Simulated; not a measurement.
# Exchange in Fe₃ZnC, computed in two ways

Fe₃ZnC, cubic, space group Pm3̄m (No. 221), with a = 3.773 Å. Both sets of couplings belong to the same ferromagnetic state, computed with PBEsol (a plane-wave cutoff of 420 eV and 10 × 10 × 10 k-points). One comes from small turns of the moments, whose directions were held while everything else could respond; the other from the magnetic force theorem: the moments turn rigidly by small angles and nothing else responds. Energies follow E = −Σ J(ij) e(i)·e(j) with each pair counted twice, so J > 0 favours parallel moments.

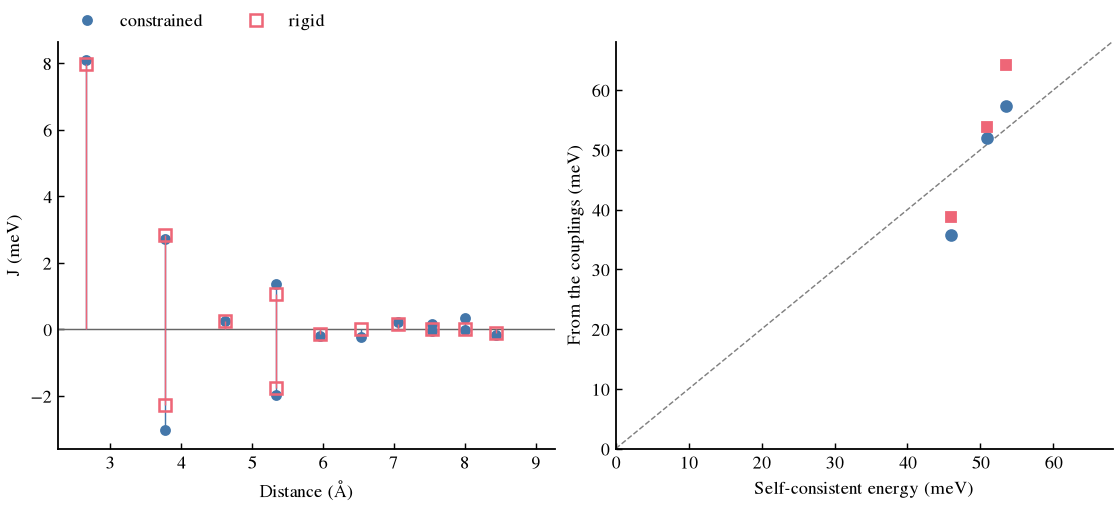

At 2.67 Å, where coupling is strongest, J is 8.10 meV with constrained and 7.99 meV with rigid moments. The second plot sets the energies of three other collinear orders, as the couplings predict them, against self-consistent runs (all per magnetic atom and from this state). The constrained set is off by 10.2 meV at most, the rigid one by 10.8 meV, and neither is better throughout. Rigid moments are the cheaper approximation; they can miss the size of a coupling and at times its sign. This is the order of the calculation; it isn't set against experiment here. The cell is a computed one from the Materials Project, not a measured one.

Wall times of the underlying runs (PBEsol, spin-polarised, ZnFe3C, cutoff 420 eV), all on 4 threads of Arm Neoverse V1, shared host:

| run | atoms | k-mesh | runs | wall time |
| --- | --- | --- | --- | --- |
| SCF | 10 | 10×5×10 | 1 | 77 s |
| SCF | 10 | 5×10×10 | 1 | 18 s |
| SCF | 10 | 10×10×5 | 1 | 40 s |
| SCF, exchange couplings and bands, from a saved state | 5 | 10×10×10 | 2 | 26 s to 12 min each |

Each time is that of one step. Some steps read the files of earlier runs, which need not all be listed here.
